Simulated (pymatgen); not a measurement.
# X-ray and neutron powder patterns of SiO₂

SiO₂ (space group P3̄1m, No. 162), with a = 11.741 Å and c = 4.447 Å (computed by DFT). The two patterns below are simulations from the same structure, for Cu Kα radiation (1.5418 Å) and neutrons of 1.5402 Å (without magnetic scattering). The axis Q = 4π sin θ/λ doesn’t depend on the wavelength, so lines of the same planes stand at the same place.

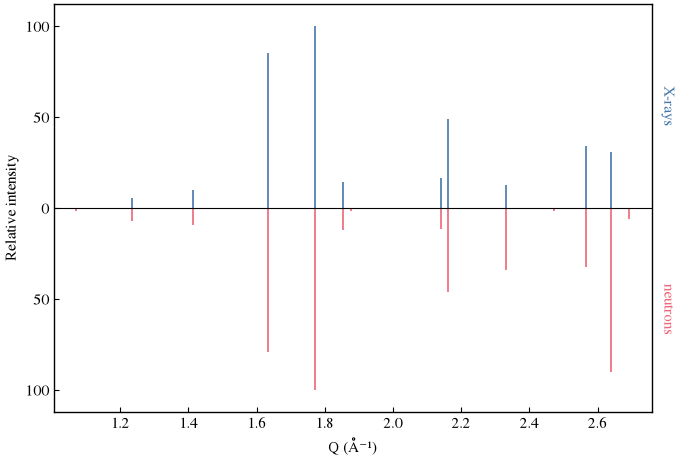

(111), at d = 3.545 Å, is the strongest line with both in the range shown. (311) goes from 31 % with X-rays to 90 % with neutrons. X-rays scatter from electrons, so Si with 14 of them outweighs O with 8, and the atoms' scattering falls off towards high Q. Neutrons scatter from nuclei, without such a fall-off, and with scattering lengths that have nothing to do with the number of electrons: 4.1 fm for Si and 5.8 fm for O. The X-ray pattern was computed with the atoms at rest, the neutron pattern with B factors of 0.9 to 1.0 Å². Both patterns are scaled to their strongest line in the range shown; lines under about 0.5 % are missing. This is not the usual form of SiO₂, which has the space group P3₁21.

Wall times of the underlying runs (pymatgen, SiO2), all on 1 thread of Arm Neoverse N1, shared host:

| run | wall time |
| --- | --- |
| X-ray powder pattern | 2.2 s |
| neutron powder pattern | 2.3 s |
